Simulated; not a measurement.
# LaSiPt: from the listed structure to its properties, part 3 of 3

This session takes LaSiPt and sets out to relax cell and atoms and see whether it has a gap, which orbitals make up the states near it and how charge is shared.

DFT r2SCAN, scalar-relativistic, plane waves, PAW. The steps go on from the part before.

**4. Bands, states and charges**

Contents of input.yaml:

```yaml
crystal:
  lattice:
    - [-2.1377866003, 2.1377866003, 7.2962097733]
    - [2.1377866003, -2.1377866003, 7.2962097733]
    - [2.1377866003, 2.1377866003, -7.2962097733]
  atoms:
    - { symbol: La, position: [0.3299174327, 0.3299174327, 0.0] }
    - { symbol: La, position: [0.0799174327, 0.5799174327, 0.5] }
    - { symbol: Si, position: [0.7495347483, 0.7495347483, 0.0] }
    - { symbol: Si, position: [0.4995347483, 0.9995347483, 0.5] }
    - { symbol: Pt, position: [0.917546819, 0.917546819, 0.0] }
    - { symbol: Pt, position: [0.667546819, 0.167546819, 0.5] }
basis:
  ecutwfc: 500
kpoints:
  mp_grid: { grid: [12, 12, 12] }
  band_path:
    path:
      - [[0.0, 0.0, 0.0], [0.0, 0.0, 0.5], [0.25, 0.25, 0.25], [0.0, 0.5, 0.0], [0.0, 0.0, 0.0], [0.5, 0.5, -0.5], [0.27146219, 0.72853781, -0.27146219]]
      - [[-0.27146219, 0.27146219, 0.27146219], [0.0, 0.0, 0.0]]
      - [[0.0, 0.0, 0.5], [-0.04292439, 0.04292439, 0.5]]
      - [[0.5, 0.5, -0.04292439], [0.5, 0.5, -0.5]]
    npoints: 14
hamiltonian:
  xc: r2scan
scf:
  occupations: { method: gaussian, width: 0.1 }
  n_extra_bands: 15
output:
  forces: true
  stress: true
  eigenvalues: true
  populations: true
  dos: { projected: true, de: 0.02, nscf_kmesh: { grid: [18, 18, 18] } }
  bader: true
  write_density: true
  write_potential: true
  elf: true
  volumetric_format: npy
```

On the command line:

```bash
> dft run input.yaml --threads 4 --pin off --max-ram 10240MiB --backend cpu --events-out ev --progress --plain --runs-dir out
```

Standard output:

```text
Warning: RAYON_NUM_THREADS=4 ignored (pool sized by the plan → 4); use --threads N
basis.fft_grid_basis auto: the FFT boxes are laid along the combinations [[1, -1, 0], [0, 1, 0], [1, 0, 1]] of the cell's own vectors, 6.047, 7.898 and 4.276 Å long. The dense box has 45×60×32 points. Along the cell's own vectors, as sized, it would have 60×60×60, 2.50 times as many. Of the 8 symmetry operations that the crystal satisfies within crystal.symmetry.tolerance (time reversal apart; of a slab, those that keep its plane) the dense box along the cell's own vectors carries 8, and the one as laid loses 7 of those. basis.fft_grid_basis: typed keeps the cell's own vectors: state it where this run's energies or levels are differenced outside the engine with another run's, or held beside a run that keeps those vectors. Those combinations have planes normal to reciprocal vector 3, as the cell's own vectors have. Each planar average written beside output.write_density, output.write_potential has a row for each plane of the box: 32. The volumetric files lie along those combinations, not along the cell's own vectors: a cube or XSF file states them, and fields.json those of NumPy files.
La: projections on atomic orbitals take those of the free atom [Kr 4d10] 4f0 5s2 5p6 5d1 6s2, of charge +0.00 (hamiltonian.pseudopotentials.projection_atoms); the dataset's partial waves leave at most 1.9e-5 of an orbital's norm unspanned inside its sphere
scf.n_extra_bands = 15 over 33 filled bands (N_el = 66.0): the run solves 48 bands
Engine: dft, aarch64-unknown-linux-gnu
Pseudopotentials: kind: paw
Pseudopotential: La, paw, valence charge 11, recommended cutoff 500 eV (meta_gga), La.paw
Pseudopotential: Si, paw, valence charge 4, recommended cutoff 500 eV (meta_gga), Si.paw
Pseudopotential: Pt, paw, valence charge 18, recommended cutoff 500 eV (meta_gga), Pt.paw
Functional definition: r2SCAN
  parameter k0 = 0.174
  parameter k1 = 0.065
  parameter a1 = 4.9479
  exchange = r2scan_x(k0 = k0, k1 = k1, a1 = a1)
  correlation = r2scan_c
Crystal: 6 atoms, lattice volume = 133.379 Å³
Basis set: ecut = 500 eV, 3387 PW (Γ), FFT grids on a1−a2, a2, a1+a3, exchange–correlation on 180×240×128 points (64 copies of the dense FFT grid, shifted against one another)
Bands: 48, of which v1, the nominal top of the filled ones, is band 33 counted from 1 (32 counted from 0)
Symmetry: 8 space group operations
Space group: I41md (ITA 109), of the structure as read, at distance tolerance 5.1e-5 Å
k-points: 163 of 1728 (time reversal used)
Non-local potential: La, projectors of the file, l = 0: 3, l = 1: 2, l = 2: 2, l = 3: 3
Non-local potential: Si, projectors of the file, l = 0: 2, l = 1: 2, l = 2: 2
Non-local potential: Pt, projectors of the file, l = 0: 3, l = 1: 2, l = 2: 2, l = 3: 1
PAW form: soft (Blöchl's): semilocal exchange-correlation on the pseudo side does not see the compensation charge
PAW frozen core: La, regenerated for the run's functional (the file was generated under x = pbe(κ = 0.804, μ = 0.2195149727645171), c = pbe(β = 0.06672455060314922))
PAW frozen core: Si, regenerated for the run's functional (the file was generated under x = pbe(κ = 0.804, μ = 0.2195149727645171), c = pbe(β = 0.06672455060314922))
PAW frozen core: Pt, regenerated for the run's functional (the file was generated under x = pbe(κ = 0.804, μ = 0.2195149727645171), c = pbe(β = 0.06672455060314922))
PAW one-centre angular grid: La, 974 points (default); XC on 160 Gauss nodes
PAW one-centre angular grid: Si, 302 points (default); XC on 160 Gauss nodes
PAW one-centre angular grid: Pt, 590 points (default); XC on 160 Gauss nodes
Initial density: superposition of atomic densities (neutral atoms: chi_scale 0, normalization atom), corrected by the library's trained network
Initial wavefunctions: pseudopotential atomic-orbital guess
Functional: x = r2scan, c = r2scan; τ floored in thin density (d = 2e-4 eV/Å³)
SCF iter   1: F=—  HF=-38888.537470 eV  |F-HF|=—  |Δ(HF+E_count)|=         —  Δρ=1.51e-2  dr2=6.01e-1  dr2_τ=8.97e-2  ethr=1.77e-3  ⟨swp⟩=5.2  Hψ=30662  notcnv=0  defer=8
preconditioner: auto → Kerker (q_TF=auto, 2.426 Å⁻¹)  [metal: Δε(μ)=0.011 eV  Ē_g=9.944 eV  σ=0.100 eV  W_gap=0.06  n_scr=32 (ndim 8)  ℏωp=21.8 eV  f_vac=0.000  D(μ)=3.40/eV (n_scr^D=24)]
SCF iter   2: F=—  HF=-38888.569568 eV  |F-HF|=—  |Δ(HF+E_count)|=   3.21e-2  Δρ=5.14e-3  dr2=6.73e-2  dr2_τ=1.72e-2  ethr=9.10e-4  ⟨swp⟩=3.0  Hψ=12536  notcnv=0  defer=1525
SCF iter   3: F=—  HF=-38888.566190 eV  |F-HF|=—  |Δ(HF+E_count)|=   3.38e-3  Δρ=2.61e-3  dr2=1.66e-2  dr2_τ=2.93e-4  ethr=1.02e-4  ⟨swp⟩=2.4  Hψ=8691  notcnv=0  defer=1525
SCF iter   4: F=—  HF=-38888.564410 eV  |F-HF|=—  |Δ(HF+E_count)|=   1.78e-3  Δρ=5.50e-4  dr2=6.85e-4  dr2_τ=1.19e-5  ethr=2.52e-5  ⟨swp⟩=2.1  Hψ=10015  notcnv=0  defer=1525
SCF iter   5: F=—  HF=-38888.564461 eV  |F-HF|=—  |Δ(HF+E_count)|=   5.02e-5  Δρ=1.42e-4  dr2=4.44e-5  dr2_τ=1.59e-6  ethr=1.04e-6  ⟨swp⟩=2.2  Hψ=9896  notcnv=0  defer=1525
SCF iter   6: F=—  HF=-38888.564574 eV  |F-HF|=—  |Δ(HF+E_count)|=   1.13e-4  Δρ=4.72e-5  dr2=6.28e-6  dr2_τ=2.84e-7  ethr=6.73e-8  ⟨swp⟩=2.1  Hψ=11246  notcnv=0  defer=1525
SCF iter   7: F=—  HF=-38888.564574 eV  |F-HF|=—  |Δ(HF+E_count)|=   2.43e-7  Δρ=1.49e-5  dr2=5.19e-7  dr2_τ=3.26e-8  ethr=9.51e-9  ⟨swp⟩=2.0  Hψ=9066  notcnv=0  defer=1525
SCF iter   8: F=-38888.564574 eV  HF=-38888.564574 eV  |F-HF|=8.09e-9  |Δ(HF+E_count)|=   2.68e-9  Δρ=4.52e-6  dr2=3.17e-8  dr2_τ=1.82e-9  ethr=1.52e-10  ⟨swp⟩=15.2  Hψ=59840  notcnv=0
SCF 1 converged in 8 iterations: F = -38888.564574 eV  dr2 = 3.17e-8
NSCF: frozen V_eff on 130 k-points
NSCF: frozen V_eff on 480 k-points
SCF converged after 8 iterations
Free energy (F): -38888.564574 eV
Harris-Foulkes:  -38888.564574 eV  (|F-HF|=8.09e-9)
Internal energy: -38888.546780 eV  (E = F + TS)
E sigma→0 (E₀):  -38888.555677 eV
Entropy (-TS):   -0.017793 eV (-2.966 meV/atom)
Fermi energy:    13.393636 eV
--- Per-component energies (eV) ---
  E_band       = -638.955816
  E_kinetic    = 1744.824779
  E_local      = -5649.483075  (includes V_loc(G=0)·N_el)
  E_nonlocal   = 637.714261
  E_hartree    = 2197.027323
  E_xc         = -871.689913
  E_vxc        = -1102.534537  (∫ρ·V_xc dr)
  E_paw        = -30874.269303  (= ΣΔE_a)
  E_vpaw       = -728.183930  (= ΣTr[D̂ρ^β])
  E_aug_tail   = 0.000309  (compensation charges beyond the density's cutoff)
  E_vtau       = 64.663795  (kinetic-family band-sum trace: ∫τ·v_τ [+ j·A + Jᵃ·Aᵃ] dr)
  E_ewald      = -6072.192332
  E_core_change = -0.478830  (= ΣΔE_core)
  E_smearing   = -0.017793  (= −TS)
  E_closure    = -0.000000  (closes the sum)
  Σ components = -38888.564574   (vs F -38888.564574, Δ=0.00e0)
--- Forces (eV/Å), atoms counted from 1 ---
  atom   1  La     0.00000000    -0.00000000    -0.00153094
  atom   2  La     0.00000000    -0.00000000    -0.00153094
  atom   3  Si    -0.00000000     0.00000000    -0.00218752
  atom   4  Si     0.00000000    -0.00000000    -0.00218752
  atom   5  Pt    -0.00000000     0.00000000     0.00372047
  atom   6  Pt     0.00000000     0.00000000     0.00372047
  max |Σ_I F_I| component: 4.02e-6 eV/Å
--- Stress (GPa, compression-positive) ---
       -0.014884       0.000000      -0.000000
        0.000000      -0.014884       0.000000
       -0.000000       0.000000      -0.022762
  P = ⅓ Tr σ = -0.0175 GPa (-0.175 kbar)
--- Band table (eV; the first three rows and the last of 163) ---
  k-point 0: bands = ["-87.2494", "-87.2494", "-40.9237", "-40.9214", "-40.9181", "-40.9181", "-40.7640", "-40.7640", "-20.2161", "-20.1782", "-3.8796", "-3.4539", "-3.4539", "-3.3995", "-3.3995", "-3.3876", "3.4875", "5.2140", "7.9426", "8.1690", "8.7933", "8.7933", "9.3226", "9.4399", "9.6927", "9.7307", "9.7307", "9.9627", "10.3722", "12.8990", "12.8990", "13.7438", "13.7502", "13.7502", "14.1019", "14.2955", "15.7890", "15.7890", "15.8683", "15.9324", "15.9600", "16.0290", "16.0643", "16.0643", "16.1110", "16.1475", "16.3307", "16.3307"]
  k-point 1: bands = ["-87.2494", "-87.2494", "-40.9236", "-40.9214", "-40.9182", "-40.9182", "-40.7641", "-40.7641", "-20.2130", "-20.1768", "-3.8615", "-3.4835", "-3.4716", "-3.4325", "-3.4193", "-3.3801", "3.6308", "5.2193", "7.9907", "8.2145", "8.7116", "8.8585", "9.3519", "9.3750", "9.5956", "9.7648", "9.9276", "9.9548", "10.3407", "12.4657", "12.8075", "13.4181", "13.4549", "14.1370", "14.3728", "14.4774", "15.6606", "15.7684", "15.8699", "15.9249", "15.9631", "16.0331", "16.0675", "16.0767", "16.1179", "16.1459", "16.3246", "16.3255"]
  k-point 2: bands = ["-87.2494", "-87.2494", "-40.9235", "-40.9215", "-40.9185", "-40.9184", "-40.7642", "-40.7642", "-20.2047", "-20.1733", "-3.8136", "-3.5551", "-3.5178", "-3.5008", "-3.4693", "-3.3787", "3.9924", "5.2350", "8.0511", "8.3394", "8.5634", "9.0586", "9.2791", "9.3878", "9.6471", "9.7932", "9.9122", "10.0221", "10.4378", "11.9470", "12.2020", "12.9299", "13.3904", "14.1360", "14.7277", "15.0228", "15.4156", "15.7222", "15.7631", "15.8499", "16.0009", "16.0528", "16.0782", "16.1149", "16.1185", "16.1347", "16.2705", "16.3399"]
  k-point 162: bands = ["-87.2494", "-87.2494", "-40.9225", "-40.9225", "-40.9181", "-40.9181", "-40.7640", "-40.7640", "-20.1972", "-20.1972", "-3.6462", "-3.6462", "-3.4694", "-3.4694", "-3.3834", "-3.3834", "4.2512", "4.2512", "8.0722", "8.0722", "8.6874", "8.6874", "9.4583", "9.4583", "9.8231", "9.8231", "9.8793", "9.8793", "11.6845", "11.6845", "12.8789", "12.8789", "13.7696", "13.7696", "14.3134", "14.3134", "15.7899", "15.7899", "15.9605", "15.9605", "15.9889", "15.9889", "16.0790", "16.0790", "16.1123", "16.1123", "16.2494", "16.2494"]
--- Löwdin populations: 6 sites ---
  site symbol       q [e]
     0     La     10.6855
     1     La     10.6855
     2     Si      4.3913
     3     Si      4.3913
     4     Pt     17.7459
     5     Pt     17.7459
  spilling = 0.005372 (of n_electrons = 66.000000)
--- Bader charges: 6 sites ---
  site symbol  charge [e]  shift [e]
     0     La      1.6437     0.0000
     1     La      1.6437     0.0000
     2     Si      0.0165     0.0051
     3     Si      0.0166     0.0051
     4     Pt     -1.6603     0.0051
     5     Pt     -1.6603     0.0051
  estimated error of the sums over rays = 8.1e-4 e
```

It took 6.7 min on 4 threads of Arm Neoverse N1, shared host; peak memory 2.5 GiB.

By site:

```csv
atom,Löwdin electrons,Bader charge (e),Bader volume (Å³)
La1,10.69,+1.64,21.3
La2,10.69,+1.64,21.3
Si3,4.39,+0.02,18.4
Si4,4.39,+0.02,18.4
Pt5,17.75,-1.66,27.1
Pt6,17.75,-1.66,27.1
```

The Löwdin counts miss 0.35 of the 66 electrons, which the atomic orbitals do not span, so they are no charges.

bands.tsv at the labelled points (eV, zero at the Fermi level; the bands nearest the Fermi level):

| point | band 30 | band 31 | band 32 | band 33 | band 34 | band 35 | band 36 | band 37 |
| --- | --- | --- | --- | --- | --- | --- | --- | --- |
| Γ | -0.49 | -0.49 | 0.35 | 0.36 | 0.36 | 0.71 | 0.90 | 2.40 |
| X | -2.92 | -1.38 | -1.38 | -0.63 | -0.63 | 0.29 | 0.29 | 2.53 |
| P | -2.91 | -1.38 | -1.38 | -0.65 | -0.65 | 0.32 | 0.32 | 2.53 |
| N | -2.48 | -1.01 | -0.90 | -0.43 | 0.95 | 1.00 | 1.53 | 1.91 |
| Γ | -0.49 | -0.49 | 0.35 | 0.36 | 0.36 | 0.71 | 0.90 | 2.40 |
| M | -1.71 | -0.52 | -0.52 | 0.38 | 0.38 | 0.92 | 0.92 | 2.40 |
| S | -2.02 | -1.42 | -1.04 | -0.04 | 0.51 | 1.13 | 1.70 | 1.94 |
| S0 | -2.02 | -1.42 | -1.04 | -0.04 | 0.51 | 1.13 | 1.70 | 1.94 |
| Γ | -0.49 | -0.49 | 0.35 | 0.36 | 0.36 | 0.71 | 0.90 | 2.40 |
| X | -2.92 | -1.38 | -1.38 | -0.63 | -0.63 | 0.29 | 0.29 | 2.53 |
| R | -2.89 | -1.34 | -1.34 | -0.63 | -0.63 | 0.30 | 0.30 | 2.53 |
| G | -2.89 | -1.34 | -1.34 | -0.63 | -0.63 | 0.30 | 0.30 | 2.53 |
| M | -1.71 | -0.52 | -0.52 | 0.38 | 0.38 | 0.92 | 0.92 | 2.40 |

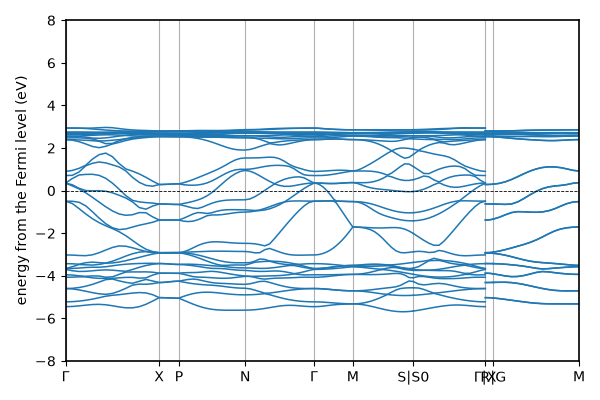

Bands along the path. Deeper bands lie below the window drawn.

States per cell in windows of 1 eV, from dos.tsv and pdos.tsv (zero at the Fermi level):

```csv
from,to,total,La 5d,La 4f,Si 3p,Pt 5d
-8,-7,0.00,0.00,0.00,0.00,0.00
-7,-6,0.00,0.00,0.00,0.00,0.00
-6,-5,2.70,0.28,0.01,0.85,0.96
-5,-4,7.23,0.47,0.04,1.36,4.89
-4,-3,9.93,0.65,0.07,0.39,8.19
-3,-2,3.59,0.45,0.05,0.47,2.00
-2,-1,2.56,0.59,0.05,1.01,0.51
-1,0,4.02,1.16,0.15,1.58,0.75
0,1,3.92,1.96,0.28,0.74,0.43
```

The solved bands begin to run out at 2.8 eV, so nothing above is shown.

Below -8 eV lie 36 or so more states.

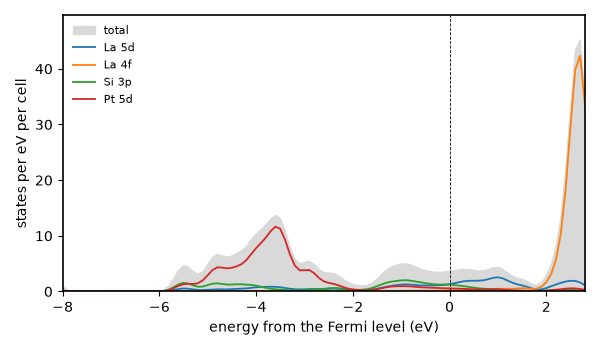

Total and projected density of states, smoothed over about 0.40 eV.

The maps below are laid out on this run's own conventional cell (a, b, c = 4.276, 4.276, 14.592 Å).

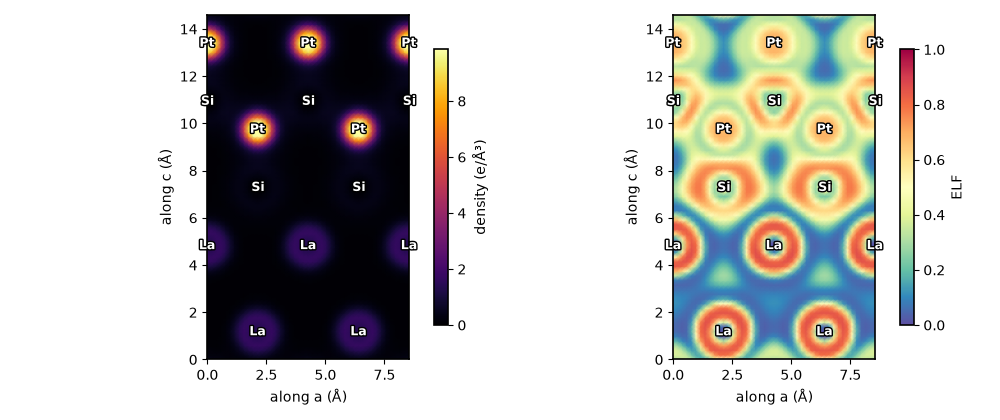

Density (left) and ELF (right) in a lattice plane of the grid's cell (edges 4.28 and 14.59 Å, at 0.000 of the third edge), which holds La and Si and Pt. Only atoms in the plane are labelled; the density scale stops at 9.84 e/Å³. Both are smooth fields of the valence electrons: close to the nuclei they are not physical.

Maxima of ELF outside the ion cores: 0.78 beside Si, off the lines to its neighbours, 1.2 Å from Si; 0.75 on the Si–Pt line, 0.9 Å from Si.

**5. Summary of results**

What follows sums up all 3 parts. Changes of volume or cell count from the first structure of part 1.

| quantity | value |
| --- | --- |
| relaxed cell (conventional) | a = 4.276 Å, b = 4.276 Å, c = 14.592 Å, α = 90.00°, β = 90.00°, γ = 90.00° |
| space group (0.01 Å) | I4_1md (No. 109) |
| volume | 22.23 Å³/atom |
| gap | none (metal) |
| states at the Fermi level | 4.07 per eV per cell |
| Bader charges | La +1.64, Si +0.02, Pt -1.66 e |

**Reading.** The volume hardly moved (+0.1 %). Against the measured lattice constant a of LaSiPt, 4.2494 Å (powder; quoted in “Enhancement of density of states and suppression of superconductivity in site-disordered topological metal LaPtSi”, 2023, arxiv:2305.12721), the calculated 4.276 Å is off by +0.6 %. Against the measured lattice constant c of LaSiPt, 14.5338 Å (powder; quoted in “Enhancement of density of states and suppression of superconductivity in site-disordered topological metal LaPtSi”, 2023, arxiv:2305.12721), the calculated 14.592 Å is off by +0.4 %. That is the cell relaxed with r2SCAN, without thermal expansion or zero-point motion. Bands cross the Fermi level: a metal at this level of theory. Of the projected weight within 0.25 eV of the Fermi level, the largest part is La 5d (38 %) and Si 3p (35 %). Bader charges reach 1.7 e, so charge transfer in this metal is strong. These runs have no spin-orbit coupling; with La, Pt it would split and shift bands.
